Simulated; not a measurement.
# C2H3Cl2In: single points with varied inputs, part 2 of 2

Gaussian basis; the settings change from run to run. Earlier steps stand in the parts before.

### Step 6. r2SCANh/ANO-RCC-VTZP

Set apart from the defaults: unrestricted orbitals, atoms shaken by 0.15 Å, D4 dispersion, high accuracy.

in.yaml reads:

```yaml
crystal:
  periodic: [false, false, false]
  atoms:
    - {symbol: C, position_ang: [-0.278378, -0.930800, 1.255689]}
    - {symbol: C, position_ang: [0.320946, 0.327391, 0.692319]}
    - {symbol: In, position_ang: [-0.127637, 0.919335, -1.204397]}
    - {symbol: Cl, position_ang: [-1.053429, -0.200153, -3.019280]}
    - {symbol: Cl, position_ang: [1.011156, 2.765918, -2.269343]}
    - {symbol: H, position_ang: [-0.040939, -1.293880, 2.212479]}
    - {symbol: H, position_ang: [-0.313804, -1.792804, 0.687295]}
    - {symbol: H, position_ang: [0.773619, 0.762521, 1.676549]}
basis:
  gaussian: {orbitals: ANO-RCC-VTZP}
magnetization: {spin_polarized: true, initial_magnetization: 0}
hamiltonian: {xc: {name: r2SCANh}, dispersion: d4}
accuracy: high
output: {forces: true}
```

Started as:

```
> dft run in.yaml --threads 4 --pin off --events-out ev --progress --plain --max-ram 10444MiB
```

Log:

```text
Functional definition: r2SCANh
  name "r2SCANh"
  cite "Bursch, Neugebauer, Ehlert & Grimme, J. Chem. Phys. 156, 134105 (2022) doi:10.1063/5.0086040"
  cite "Furness, Kaplan, Ning, Perdew & Sun, J. Phys. Chem. Lett. 11, 8208 (2020) doi:10.1021/acs.jpclett.0c02405"
  cite "Furness, Kaplan, Ning, Perdew & Sun, J. Phys. Chem. Lett. 11, 9248 (2020) doi:10.1021/acs.jpclett.0c03077"
  parent r2scan
  parameter a = 0.1
  parameter k0 = 0.174
  parameter k1 = 0.065
  parameter a1 = 4.9479
  exchange = (1 - a)*r2scan_x(k0 = k0, k1 = k1, a1 = a1) + a*exact_x
  correlation = r2scan_c
4367 factors; integrals over basis functions are off by at most 4.9e-9 eV
mean field evaluation 1: about -187266.8420 eV, gradient 3.6e1 eV
mean field evaluation 2: about -187253.6860 eV, gradient 5.9e1 eV
mean field evaluation 4: about -187273.2016 eV, gradient 5.8e0 eV
mean field evaluation 8: about -187273.4142 eV, gradient 5.2e-1 eV
mean field evaluation 16: about -187273.4156 eV, gradient 2.3e-4 eV
mean field -187273.41556765 eV, -6882.1710836310 hartree, gradient 3.7e-8 eV, S^2 0.000000; 1 other end points of the search recorded, 0 dependent functions left out
the calculation of the forces begins
reference -187273.41557843 eV, -6882.1710840272 hartree; 49, 49 occupied and 189, 189 virtual orbitals, 4367 factors
Total energy: -187273.47032979 eV, -6882.1730961022 hartree
Relativity: scalar
Atom 0 at    -0.278378    -0.930800     1.255689 Å, force     3.724427     4.581265    -2.819827 eV/Å
Atom 1 at     0.320946     0.327391     0.692319 Å, force    -1.816695    -4.672665     6.207289 eV/Å
Atom 2 at    -0.127637     0.919335    -1.204397 Å, force     0.898694     0.850339    -1.553812 eV/Å
Atom 3 at    -1.053429    -0.200153    -3.019280 Å, force    -0.114244     0.007118     0.373354 eV/Å
Atom 4 at     1.011156     2.765918    -2.269343 Å, force    -0.514912    -0.588182     0.563144 eV/Å
Atom 5 at    -0.040939    -1.293880     2.212479 Å, force     0.143743     0.639835     1.790179 eV/Å
Atom 6 at    -0.313804    -1.792804     0.687295 Å, force    -1.528933    -1.341774    -2.058905 eV/Å
Atom 7 at     0.773619     0.762521     1.676549 Å, force    -0.792080     0.524064    -2.501422 eV/Å
Dipole moment:    -0.140894    -0.423365     0.897187 e Å
```

Run time: 6.8 min. Hardware: 4 threads of Arm Neoverse V2, shared host; peak memory 3.4 GiB.

Largest force 7.979 eV/Å, dipole 4.81 D, ⟨S²⟩ 0.000.

### Step 7. PBE/def2-mTZVP

This run has D3(BJ) dispersion.

in.yaml reads:

```yaml
crystal:
  periodic: [false, false, false]
  atoms:
    - {symbol: C, position_ang: [-0.219531, -0.992745, 1.166595]}
    - {symbol: C, position_ang: [0.310311, 0.160762, 0.775744]}
    - {symbol: In, position_ang: [0.099168, 0.803128, -1.219625]}
    - {symbol: Cl, position_ang: [-1.070161, -0.523450, -2.727739]}
    - {symbol: Cl, position_ang: [0.917957, 2.753797, -2.160059]}
    - {symbol: H, position_ang: [-0.121653, -1.342115, 2.192325]}
    - {symbol: H, position_ang: [-0.772305, -1.641650, 0.493455]}
    - {symbol: H, position_ang: [0.856204, 0.782273, 1.479312]}
basis:
  gaussian: {orbitals: def2-mTZVP}
hamiltonian: {xc: {name: PBE}, dispersion: d3bj}
output: {forces: true}
```

The command is unchanged.

Log:

```text
Functional definition: PBE
  name "PBE"
  cite "Perdew, Burke & Ernzerhof, Phys. Rev. Lett. 77, 3865 (1996) doi:10.1103/PhysRevLett.77.3865"
  parent pbe
  parameter kappa = 0.804
  parameter beta = 0.06672455060314922
  exchange = pbe_x(kappa = kappa, mu = beta*pi^2/3)
  correlation = pbe_c(beta = beta)
1322 factors; their error is unknown
mean field evaluation 1: about -32320.5095 eV, gradient 6.8e1 eV
mean field evaluation 2: about -32260.7856 eV, gradient 1.4e2 eV
mean field evaluation 4: about -32331.4549 eV, gradient 1.6e1 eV
mean field evaluation 8: about -32332.1337 eV, gradient 1.8e-1 eV
mean field evaluation 16: about -32332.0979 eV, gradient 3.4e-3 eV
mean field -32332.09786228 eV, -1188.1826809558 hartree, gradient 1.2e-5 eV, S^2 0.000000; 0 other end points of the search recorded, 0 dependent functions left out
the calculation of the forces begins
reference -32332.09791841 eV, -1188.1826830186 hartree; 35, 35 occupied and 92, 92 virtual orbitals, 1322 factors
Total energy: -32332.29843155 eV, -1188.1900517403 hartree
Atom 0 at    -0.219531    -0.992745     1.166595 Å, force    -0.120698    -0.237540     0.045185 eV/Å
Atom 1 at     0.310311     0.160762     0.775744 Å, force     0.126985     0.208331     0.038562 eV/Å
Atom 2 at     0.099168     0.803128    -1.219625 Å, force     0.053269    -0.016629     0.220206 eV/Å
Atom 3 at    -1.070161    -0.523450    -2.727739 Å, force    -0.268302    -0.307682    -0.340061 eV/Å
Atom 4 at     0.917957     2.753797    -2.160059 Å, force     0.196560     0.467822    -0.224780 eV/Å
Atom 5 at    -0.121653    -1.342115     2.192325 Å, force     0.013427    -0.106882     0.254587 eV/Å
Atom 6 at    -0.772305    -1.641650     0.493455 Å, force    -0.143941    -0.192908    -0.131180 eV/Å
Atom 7 at     0.856204     0.782273     1.479312 Å, force     0.142701     0.185489     0.137481 eV/Å
Dipole moment:     0.082616    -0.236813     0.752244 e Å
```

Run time: 1.3 s. Hardware: 4 threads of Arm Neoverse V2, shared host.

Largest force 0.555 eV/Å, dipole 3.81 D.

### Step 8. PBE/def2-TZVPP

Options: unrestricted orbitals, atoms shaken by 0.08 Å.

in.yaml reads:

```yaml
crystal:
  periodic: [false, false, false]
  atoms:
    - {symbol: C, position_ang: [-0.237473, -0.835156, 1.125660]}
    - {symbol: C, position_ang: [0.216781, 0.161521, 0.753249]}
    - {symbol: In, position_ang: [0.184655, 0.955513, -1.221086]}
    - {symbol: Cl, position_ang: [-0.883618, -0.413162, -2.634810]}
    - {symbol: Cl, position_ang: [0.906657, 2.838960, -2.168518]}
    - {symbol: H, position_ang: [-0.293462, -1.177169, 2.260115]}
    - {symbol: H, position_ang: [-0.720631, -1.542986, 0.666141]}
    - {symbol: H, position_ang: [0.794337, 0.796208, 1.529672]}
basis:
  gaussian: {orbitals: def2-TZVPP}
magnetization: {spin_polarized: true, initial_magnetization: 0}
hamiltonian: {xc: {name: PBE}}
output: {forces: true}
```

Launched as before.

Log:

```text
Functional definition: PBE
  name "PBE"
  cite "Perdew, Burke & Ernzerhof, Phys. Rev. Lett. 77, 3865 (1996) doi:10.1103/PhysRevLett.77.3865"
  parent pbe
  parameter kappa = 0.804
  parameter beta = 0.06672455060314922
  exchange = pbe_x(kappa = kappa, mu = beta*pi^2/3)
  correlation = pbe_c(beta = beta)
1513 factors; their error is unknown
mean field evaluation 1: about -32314.4314 eV, gradient 5.8e1 eV
mean field evaluation 2: about -32224.6626 eV, gradient 1.2e2 eV
mean field evaluation 4: about -32329.7046 eV, gradient 1.5e1 eV
mean field evaluation 8: about -32330.6715 eV, gradient 2.1e-1 eV
mean field evaluation 16: about -32330.6455 eV, gradient 3.7e-4 eV
mean field -32330.64551703 eV, -1188.1293082523 hartree, gradient 8.5e-6 eV, S^2 0.000000; 0 other end points of the search recorded, 0 dependent functions left out
the calculation of the forces begins
reference -32330.64557504 eV, -1188.1293103842 hartree; 35, 35 occupied and 203, 203 virtual orbitals, 1513 factors
Total energy: -32330.64557504 eV, -1188.1293103842 hartree
Atom 0 at    -0.237473    -0.835156     1.125660 Å, force    -4.625209   -11.302833     9.772349 eV/Å
Atom 1 at     0.216781     0.161521     0.753249 Å, force     7.867738    14.973857    -3.207438 eV/Å
Atom 2 at     0.184655     0.955513    -1.221086 Å, force     0.199434    -0.512593     1.604662 eV/Å
Atom 3 at    -0.883618    -0.413162    -2.634810 Å, force    -0.916285    -1.131003    -1.305597 eV/Å
Atom 4 at     0.906657     2.838960    -2.168518 Å, force     0.579203     1.446887    -0.647230 eV/Å
Atom 5 at    -0.293462    -1.177169     2.260115 Å, force     0.582842     0.811546    -1.550194 eV/Å
Atom 6 at    -0.720631    -1.542986     0.666141 Å, force    -2.819853    -3.839546    -3.399871 eV/Å
Atom 7 at     0.794337     0.796208     1.529672 Å, force    -0.867870    -0.446315    -1.266682 eV/Å
Dipole moment:     0.089807    -0.110253     0.608854 e Å
```

Run time: 3.7 s. Hardware: 4 threads of Arm Neoverse V2, shared host.

Largest force 17.216 eV/Å, dipole 3.00 D, ⟨S²⟩ 0.000.

### Step 9. The runs in one table

```csv
level,charge,multiplicity,geometry,functions,energy (eV),time
SVWN5/def2-SVPD,0,1,"scaled, point charge",150,-32223.668,3.5 s
wB97X-V/def2-TZVP,1,2,shaken,204,-32329.037,76 s
r2SCANh/def2-TZVPP,0,1,shaken,238,-32339.684,26 s
B2GP-PLYP/def2-mTZVP,0,1,scaled,127,-32314.430,22 s
r2SCANh/ANO-RCC-VTZP,0,1,shaken,238,-187273.470,6.8 min
PBE/def2-mTZVP,0,1,relaxed,127,-32332.298,1.3 s
PBE/def2-TZVPP,0,1,shaken,238,-32330.646,3.7 s
```

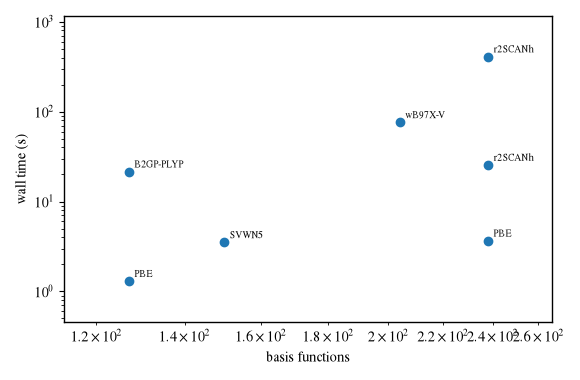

Wall time against the number of basis functions (shared host).

### Step 10. Outcome

This closing draws on all 2 parts.

```
quantity                          value
    runs                              7
quickest          PBE/def2-mTZVP, 1.3 s
 slowest  r2SCANh/ANO-RCC-VTZP, 6.8 min
```

**Reading.** The runs differ in state or geometry as well as level, so their energies can't be set against each other. Run time spans a factor of 315, from PBE/def2-mTZVP to r2SCANh/ANO-RCC-VTZP. The jobs differ in tasks and options as well as level. At the PBE0-D4/def2-TZVP geometry and in the same state, runs without warnings or point charges leave forces up to 0.55 eV/Å (PBE/def2-mTZVP), against 17.2 eV/Å where the atoms were moved.
